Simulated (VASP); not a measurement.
# A VASP study of GaS (PBEsol + D3(BJ)): structure first, properties next

Aim: relax GaS with PBEsol + D3(BJ), compute its properties on that cell and hold them against experiment. The steps: full relaxation (PBEsol + D3(BJ)), second relaxation, single point with fields (PBEsol + D3(BJ)), band structure (PBEsol + D3(BJ)), total and projected DOS (PBEsol + D3(BJ)), vibrations at Γ (PBEsol + D3(BJ)), optical spectrum (PBEsol + D3(BJ)), band structure (PBEsol + D3(BJ) + SOC), band structure (HSE06) and band structure (TB-mBJ). The start is a cell from a database of measured crystal structures.

Main program and level: VASP 6.6.1; PBEsol with D3(BJ); plane waves and PAW (Ga_d, S), in the first sound run; inputs show where later runs differ.

The experiments to compare with:

For GaS, 2H beta layered hexagonal (layered crystal grown by chemical vapour transport with I2, 300 K), “Photoelectric Properties of GaS1−xSex (0 ≤ x ≤ 1) Layered Crystals” (2024, pmc:11054839) gives, by optical absorption, Tauc plot: band gap (indirect gap from Tauc plot) 2.58 eV [Tauc extrapolation of room-temperature absorption; excitonic effects not separated].

## 1. The structure

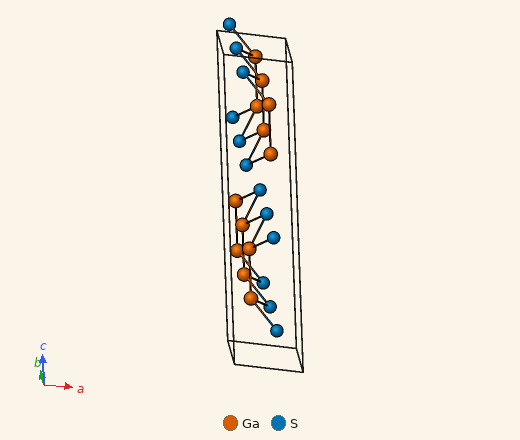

The cell as given, slightly off an axis (gallium orange, sulfur blue). 1×3×1 cells are drawn.

## 2. Full relaxation (PBEsol + D3(BJ))

The start need not lie at this functional's minimum. ISIF = 3 frees volume, shape and positions, and EDIFFG sets the threshold on forces and stress at which the search stops. PBEsol restores the gradient expansion of exchange and is tuned for the cells of solids. A dispersion term adds the long-range attraction that semilocal functionals lack. D3 with Becke-Johnson damping keeps a finite attraction at short range.

INCAR

```
SYSTEM = GaS
PREC = Accurate
ENCUT = 400
EDIFF = 1E-06
NELM = 100
ISMEAR = 0
SIGMA = 0.05
LREAL = .FALSE.
ALGO = Normal
GGA = PS
IVDW = 12
NBANDS = 47
LORBIT = 11
LWAVE = .FALSE.
LCHARG = .FALSE.
KPAR = 4
IBRION = 2
NSW = 60
ISIF = 3
EDIFFG = -0.01
```

POSCAR

```
GaS
1.0
    3.5850000000      0.0000000000      0.0000000000
   -1.7925000000      3.1047010726      0.0000000000
    0.0000000000      0.0000000000     15.5000000000
Ga S
4 4
Direct
    0.3333333333      0.6666666667      0.1700000000
    0.6666666667      0.3333333333      0.6700000000
    0.3333333333      0.6666666667      0.3300000000
    0.6666666667      0.3333333333      0.8300000000
    0.3333333333      0.6666666667      0.6000000000
    0.6666666667      0.3333333333      0.1000000000
    0.3333333333      0.6666666667      0.9000000000
    0.6666666667      0.3333333333      0.4000000000
```

KPOINTS

```
Automatic mesh
0
Gamma
6 6 2
0 0 0
```

Potentials, in the order of the species: Ga_d and S (PBE family, release 64).

Launch:

```bash
> mpirun -np 4 vasp_std
```

What it wrote:

```text
[banner, memory and clock lines left out]
running    4 mpi-ranks, on    1 nodes
 distrk:  each k-point on    1 cores,    4 groups
 distr:  one band on    1 cores,    1 groups

 POSCAR found type information on POSCAR GaS
 POSCAR found :  2 types and       8 ions
|                                                                             |
|               ----> ADVICE to this user running VASP <----                  |
|                                                                             |
|     You enforced a specific xc type in the INCAR file but a different       |
|     [... a line on the potential file left out ...]
|     I HOPE YOU KNOW WHAT YOU ARE DOING!                                     |
|                                                                             |

 LDA part: xc-table for (Slater+PW92), standard interpolation
 POSCAR, INCAR and KPOINTS ok, starting setup
 FFT: planning ... GRIDC
 FFT: planning ... GRID_SOFT
 FFT: planning ... GRID
 WAVECAR not read
 entering main loop
       N       E                     dE             d eps       ncg     rms          rms(c)
DAV:   1     0.676500484523E+03    0.67650E+03   -0.30095E+04  1426   0.202E+03
DAV:   2     0.760458204411E+02   -0.60045E+03   -0.57811E+03  1450   0.558E+02
DAV:   3    -0.290375747357E+02   -0.10508E+03   -0.10135E+03  1533   0.168E+02
DAV:   4    -0.368472596815E+02   -0.78097E+01   -0.77443E+01  1728   0.481E+01
DAV:   5    -0.370811009052E+02   -0.23384E+00   -0.23349E+00  1821   0.803E+00    0.129E+01
DAV:   6    -0.362345620861E+02    0.84654E+00   -0.14923E+00  1924   0.193E+01    0.833E+00
DAV:   7    -0.361469466583E+02    0.87615E-01   -0.11612E+00  1631   0.582E+00    0.111E+00
DAV:   8    -0.361352147477E+02    0.11732E-01   -0.23050E-01  1693   0.471E+00    0.126E+00
DAV:   9    -0.361360943954E+02   -0.87965E-03   -0.22785E-02  1690   0.100E+00    0.236E-01
DAV:  10    -0.361354531739E+02    0.64122E-03   -0.31380E-03  1909   0.388E-01    0.202E-01
DAV:  11    -0.361356295420E+02   -0.17637E-03   -0.17766E-03  1586   0.211E-01    0.793E-02
DAV:  12    -0.361356238898E+02    0.56522E-05   -0.12910E-04  1637   0.903E-02    0.180E-02
DAV:  13    -0.361356354026E+02   -0.11513E-04   -0.42311E-05  1650   0.343E-02    0.142E-02
DAV:  14    -0.361356355322E+02   -0.12958E-06   -0.94595E-06  1596   0.215E-02
   1 F= -.38062169E+02 E0= -.38062169E+02  d E =-.380622E+02
 curvature:   0.00 expect dE= 0.000E+00 dE for cont linesearch  0.000E+00
 trial: gam= 0.00000 g(F)=  0.107E-01 g(S)=  0.180E+00 ort = 0.000E+00 (trialstep = 0.100E+01)
 search vector abs. value=  0.191E+00
 bond charge predicted
       N       E                     dE             d eps       ncg     rms          rms(c)
DAV:   1    -0.381289875093E+02   -0.19934E+01   -0.30592E+01  1896   0.644E+01    0.900E+00
DAV:   2    -0.364840821453E+02    0.16449E+01   -0.47453E+00  1896   0.344E+01    0.396E+00
DAV:   3    -0.361362611712E+02    0.34782E+00   -0.10044E+00  2074   0.809E+00    0.131E+00
DAV:   4    -0.360971671080E+02    0.39094E-01   -0.15214E-01  1736   0.227E+00    0.924E-01
DAV:   5    -0.360858235956E+02    0.11344E-01   -0.66047E-03  2000   0.111E+00    0.444E-01
DAV:   6    -0.360837723054E+02    0.20513E-02   -0.97225E-03  1875   0.809E-01    0.130E-01
DAV:   7    -0.360838376848E+02   -0.65379E-04   -0.61302E-04  1724   0.132E-01    0.178E-01
DAV:   8    -0.360838148835E+02    0.22801E-04   -0.11543E-04  1937   0.157E-01    0.147E-01
DAV:   9    -0.360838116321E+02    0.32515E-05   -0.26548E-05  1451   0.280E-02    0.133E-01
DAV:  10    -0.360838095420E+02    0.20900E-05   -0.40902E-06  1468   0.211E-02    0.120E-01
DAV:  11    -0.360838070213E+02    0.25207E-05   -0.96192E-07   897   0.101E-02    0.110E-01
DAV:  12    -0.360838045737E+02    0.24476E-05   -0.86993E-07   854   0.661E-03    0.101E-01
DAV:  13    -0.360838003092E+02    0.42645E-05   -0.14382E-06   884   0.165E-02    0.828E-02
DAV:  14    -0.360837962513E+02    0.40579E-05   -0.47259E-06  1215   0.210E-02    0.601E-02
DAV:  15    -0.360837962545E+02   -0.32105E-08   -0.16208E-06   953   0.575E-03
   2 F= -.38126652E+02 E0= -.38126652E+02  d E =-.644831E-01
[... from here on, the cycles between the ionic steps are left out ...]
   3 F= -.38135812E+02 E0= -.38135812E+02  d E =-.736428E-01
   4 F= -.38142777E+02 E0= -.38142777E+02  d E =-.696478E-02
   5 F= -.38142986E+02 E0= -.38142986E+02  d E =-.717435E-02
   6 F= -.38145590E+02 E0= -.38145590E+02  d E =-.260344E-02
   7 F= -.38147477E+02 E0= -.38147477E+02  d E =-.449035E-02
   8 F= -.38147664E+02 E0= -.38147664E+02  d E =-.467771E-02
   9 F= -.38150232E+02 E0= -.38150232E+02  d E =-.256811E-02
  10 F= -.38153310E+02 E0= -.38153310E+02  d E =-.564606E-02
  11 F= -.38153041E+02 E0= -.38153041E+02  d E =-.537734E-02
  12 F= -.38154303E+02 E0= -.38154303E+02  d E =-.663866E-02
  13 F= -.38154349E+02 E0= -.38154349E+02  d E =-.466087E-04
 trial-energy change:   -0.000047  1 .order   -0.000058   -0.002900    0.002784
 step:   0.6417(harm=  0.6454)  dis= 0.00460  next Energy=   -38.155037 (dE=-0.734E-03)
 bond charge predicted
       N       E                     dE             d eps       ncg     rms          rms(c)
DAV:   1    -0.361002261838E+02    0.15401E-03   -0.16902E-01  1453   0.232E+00    0.428E-01
DAV:   2    -0.360998766413E+02    0.34954E-03   -0.20465E-02  1742   0.121E+00    0.221E-01
DAV:   3    -0.360992696456E+02    0.60700E-03   -0.13103E-03  1673   0.229E-01    0.126E-01
DAV:   4    -0.360989348294E+02    0.33482E-03   -0.56203E-04  1896   0.146E-01    0.467E-02
DAV:   5    -0.360989189231E+02    0.15906E-04   -0.19640E-04  1482   0.825E-02    0.230E-02
DAV:   6    -0.360989206625E+02   -0.17394E-05   -0.32728E-05  1577   0.452E-02    0.251E-02
DAV:   7    -0.360989203164E+02    0.34606E-06   -0.25822E-06  1053   0.154E-02
  14 F= -.38155039E+02 E0= -.38155039E+02  d E =-.735890E-03
 curvature:  -0.87 expect dE=-0.323E-04 dE for cont linesearch -0.325E-05
 trial: gam=-0.04751 g(F)=  0.150E-04 g(S)=  0.220E-04 ort = 0.152E-03 (trialstep = 0.114E+01)
 search vector abs. value=  0.366E-04
 reached required accuracy - stopping structural energy minimisation
```

Elapsed: 2.4 min, on 4 MPI ranks of Intel Xeon 6975P-C (Granite Rapids), shared host; peak memory 1.1 GiB.

Lines that name or quote the potential files are left out of all logs, and their timing lines are given in words.

OUTCAR, selected parts (step 2):

```text
ion  position               nearest neighbor table
   1  0.333  0.667  0.170-   6 2.34   6 2.34   6 2.34   3 2.48
   2  0.667  0.333  0.670-   5 2.34   5 2.34   5 2.34   4 2.48
   3  0.333  0.667  0.330-   8 2.34   8 2.34   8 2.34   1 2.48
   4  0.667  0.333  0.830-   7 2.34   7 2.34   7 2.34   2 2.48
   5  0.333  0.667  0.600-   2 2.34   2 2.34   2 2.34
   6  0.667  0.333  0.100-   1 2.34   1 2.34   1 2.34
   7  0.333  0.667  0.900-   4 2.34   4 2.34   4 2.34
   8  0.667  0.333  0.400-   3 2.34   3 2.34   3 2.34

  LATTYP: Found a hexagonal cell.
 ALAT       =     3.5850000000
 C/A-ratio  =     4.3235704324

 Subroutine GETGRP returns: Found 24 space group operations
 (whereof 12 operations were pure point group operations)

The static configuration has the point symmetry D_3d.
 The point group associated with its full space group is D_6h.

 Found     14 irreducible k-points:

   k-points           NKPTS =     14   k-points in BZ     NKDIM =     14   number of bands    NBANDS=     47

   dimension x,y,z NGX =    24 NGY =   24 NGZ =  108
   dimension x,y,z NGXF=    48 NGYF=   48 NGZF=  216

   ENCUT  =  400.0 eV  29.40 Ry    5.42 a.u.   5.85  5.85 25.28*2*pi/ulx,y,z

   NELECT =      76.0000    total number of electrons

 k-points in reciprocal lattice and weights: Automatic mesh
   0.00000000  0.00000000  0.00000000       0.014
   0.16666667  0.00000000  0.00000000       0.083
   0.33333333  0.00000000  0.00000000       0.083
   0.50000000  0.00000000  0.00000000       0.042
   0.16666667  0.16666667  0.00000000       0.083
   0.33333333  0.16666667  0.00000000       0.167
   0.33333333  0.33333333  0.00000000       0.028
   0.00000000  0.00000000  0.50000000       0.014
   0.16666667  0.00000000  0.50000000       0.083
[...]
0.33333333  0.16666667  0.50000000       0.167
   0.33333333  0.33333333  0.50000000       0.028

 Edisp (eV)   -2.05397

 average (electrostatic) potential at core
       1 -65.5637       2 -65.5637       3 -65.5637       4 -65.5637       5 -87.1493
       6 -87.1493       7 -87.1493       8 -87.1493

 E-fermi :   4.8147

 k-point     1 :       0.0000    0.0000    0.0000
  band No.  band energies     occupation
    ...
     34       3.0158      2.00000
     35       3.0158      2.00000
     36       3.1204      2.00000
     37       3.1204      2.00000
     38       4.5860      2.00000
     39       6.3384      0.00000
     40       7.0875      0.00000
     41       7.3719      0.00000
     42       7.6826      0.00000
     43       9.1075      0.00000
    ...

 k-point     2 :       0.1667    0.0000    0.0000
  band No.  band energies     occupation
    ...
     34       2.5410      2.00000
     35       2.6071      2.00000
     36       2.7621      2.00000
     37       3.2493      2.00000
     38       4.3089      2.00000
     39       7.4505      0.00000
     40       7.5157      0.00000
     41       7.7148      0.00000
     42       7.8794      0.00000
     43       9.0948      0.00000
    ...

 k-point     3 :       0.3333    0.0000    0.0000
  band No.  band energies     occupation
    ...
     34       1.9363      2.00000
     35       2.1510      2.00000
     36       2.1578      2.00000
     37       3.1401      2.00000
     38       3.3002      2.00000
     39       6.1257      0.00000
     40       6.7576      0.00000
     41       6.8106      0.00000
     42       7.2925      0.00000
     43       8.4839      0.00000
    ...

 Edisp (eV)   -2.05612

  Total       0.00530     0.00530     0.05987     0.00000     0.00000    -0.00000
  in kB       0.05246     0.05246     0.59217     0.00000     0.00000    -0.00000
  external pressure =        0.23 kB  Pullay stress =        0.00 kB

  energy-cutoff  :      400.00
  volume of cell :      161.98
      direct lattice vectors                 reciprocal lattice vectors
     3.531876140  0.000000000  0.000000000     0.283135637  0.163468436 -0.000000000
    -1.765938070  3.058694460 -0.000000000    -0.000000000  0.326936872  0.000000000
     0.000000000 -0.000000000 14.994272156    -0.000000000  0.000000000  0.066692133

 POSITION                                       TOTAL-FORCE (eV/Angst)
 -----------------------------------------------------------------------------------
     -0.00000      2.03913      2.54102         0.000000      0.000000     -0.000548
      1.76594      1.01956     10.03816        -0.000000     -0.000000     -0.000548
     -0.00000      2.03913      4.95611         0.000000      0.000000      0.000548
      1.76594      1.01956     12.45325        -0.000000     -0.000000      0.000548
     -0.00000      2.03913      8.94772         0.000000     -0.000000     -0.008814
      1.76594      1.01956      1.45059         0.000000     -0.000000     -0.008814
     -0.00000      2.03913     13.54369         0.000000      0.000000      0.008814
      1.76594      1.01956      6.04655         0.000000      0.000000      0.008814
 -----------------------------------------------------------------------------------
    total drift:                               -0.000000      0.000000      0.000000

  FREE ENERGIE OF THE ION-ELECTRON SYSTEM (eV)
  ---------------------------------------------------
  free  energy   TOTEN  =       -38.1550386999 eV

  energy  without entropy=      -38.1550386999  energy(sigma->0) =      -38.15503870

 reached required accuracy - stopping structural energy minimisation

 total charge
# of ion       s       p       d       tot
------------------------------------------
    1        0.879   0.810  10.025  11.714
    2        0.879   0.810  10.025  11.714
    3        0.879   0.810  10.025  11.714
    4        0.879   0.810  10.025  11.714
    5        1.343   2.369   0.000   3.712
    6        1.343   2.369   0.000   3.712
    7        1.343   2.369   0.000   3.712
    8        1.343   2.369   0.000   3.712
--------------------------------------------------
tot          8.890  12.716  40.099  61.704

[... 3 further parts left out ...]
```

The gap is read on the k-mesh alone, so it is an upper bound where the band edges lie off the mesh. The PAW data sets were made with PBE, which is usual practice but a small mismatch for other functionals. The run keeps the 24 symmetry operations of its start, so it cannot find a distortion of lower symmetry.

Relaxation path:

| step | energy less that of the first step (eV) | largest force (eV/Å) | pressure (GPa) | volume (Å³) |
| --- | --- | --- | --- | --- |
| 1 | 0.0000 | 0.2066 | -2.92 | 172.52 |
| 2 | -0.0645 | 0.3384 | 1.43 | 162.89 |
| 3 | -0.0736 | 0.2145 | 0.09 | 165.34 |
| 4 | -0.0806 | 0.1245 | -0.09 | 164.74 |
| 5 | -0.0808 | 0.0914 | -0.10 | 164.82 |
| 6 | -0.0834 | 0.0671 | -0.03 | 164.43 |
| 7 | -0.0853 | 0.0566 | 0.00 | 163.89 |
| 8 | -0.0855 | 0.0530 | -0.03 | 163.70 |
| 9 | -0.0881 | 0.0287 | 0.07 | 163.27 |
| 10 | -0.0911 | 0.0429 | 0.12 | 162.50 |
| 11 | -0.0909 | 0.1044 | 0.39 | 160.97 |
| 12 | -0.0921 | 0.0567 | 0.21 | 161.80 |
| 13 | -0.0922 | 0.0548 | -0.26 | 162.16 |
| 14 | -0.0929 | 0.0088 | 0.02 | 161.98 |

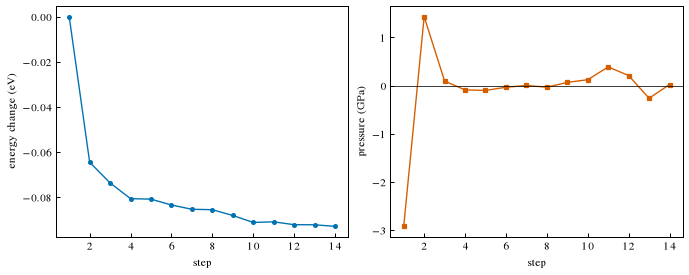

Energy and pressure along the relaxation.

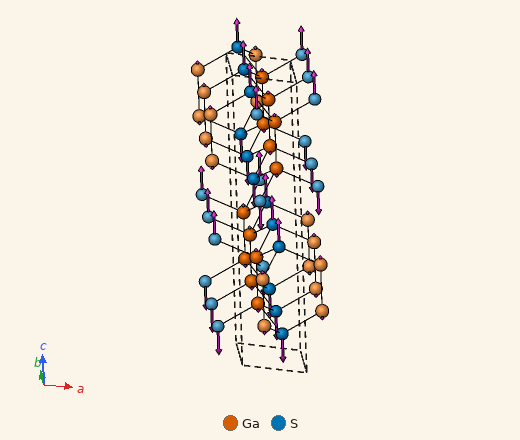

Displacements in the relaxation, exaggerated, measured against the changing cell; the longest in the cell stands for 0.05 Å. 1×3×1 cells are drawn. Some periodic images of atoms are drawn too.

| conventional cell, symmetrised | before | after | change |
| --- | --- | --- | --- |
| a (Å) | 3.585 | 3.532 | -1.5 % |
| b (Å) | 3.585 | 3.532 | -1.5 % |
| c (Å) | 15.500 | 14.994 | -3.3 % |
| volume (Å³/atom) | 21.57 | 20.25 | -6.1 % |

The atoms that moved most (Å, as changes of fractional coordinates times the final cell):

| atom | dx | dy | dz | length |
| --- | --- | --- | --- | --- |
| S6 | 0.000 | 0.000 | -0.049 | 0.049 |
| S8 | 0.000 | 0.000 | 0.049 | 0.049 |
| S7 | 0.000 | 0.000 | 0.049 | 0.049 |
| S5 | 0.000 | 0.000 | -0.049 | 0.049 |
| Ga4 | 0.000 | 0.000 | 0.008 | 0.008 |
| Ga2 | 0.000 | 0.000 | -0.008 | 0.008 |
| Ga3 | 0.000 | 0.000 | 0.008 | 0.008 |
| Ga1 | 0.000 | 0.000 | -0.008 | 0.008 |

Final coordinates:

```xyz
8
Lattice="3.5319 0.0000 0.0000 -1.7659 3.0587 0.0000 0.0000 0.0000 14.9943" Properties=species:S:1:pos:R:3 pbc="T T T"
Ga    0.0000    2.0391    2.5410
Ga    1.7659    1.0196   10.0382
Ga    0.0000    2.0391    4.9561
Ga    1.7659    1.0196   12.4532
S     0.0000    2.0391    8.9477
S     1.7659    1.0196    1.4506
S     0.0000    2.0391   13.5437
S     1.7659    1.0196    6.0465
```

A gap read on the k-mesh alone can miss the band edges.

This step gave:

| Quantity | Value |
| --- | --- |
| electrons | 76 |
| bands | 47 |
| irreducible k-points | 14 |
| symmetry operations | 24 |
| free energy (TOTEN) | -38.16 eV |
| Fermi energy | 4.815 eV |
| pressure | 0.02324 GPa |
| metallic | no |
| valence top at k | 0, 0, 0 |
| conduction bottom at k | 0.5, 0, 0 |
| least direct gap at k | 0, 0, 0 |
| SCF cycles over all ionic steps | 120 |
| gap on the k-mesh | 1.284 eV |
| least direct gap on the k-mesh | 1.752 eV |

It ends with a largest force of 0.009 eV/Å and a pressure of 0.02 GPa. The volume lies -6.1 % from that of the database's start, which holds the thermal and zero-point expansion of its experiment.

(Continued in part 2 of 7.)

[Lines on the potential files, build, host, timing and source positions are cut from VASP's logs without a mark.]

[Logs are printed without paths, hosts, clocks, repeated set-up lines and the standing remarks that a program may print on its own settings, such as how far it seeks lower states.]

[Hosts, paths, dates, database ids (printed as entryN), source tags and the programs' standing remarks are cut or masked in the printed files.]

[A measured line is paired with the nearest computed mode of its activity, which favours agreement.]

[In band tables of VASP the shares of atoms and orbitals are scaled to a sum of 1 inside the atoms' spheres.]
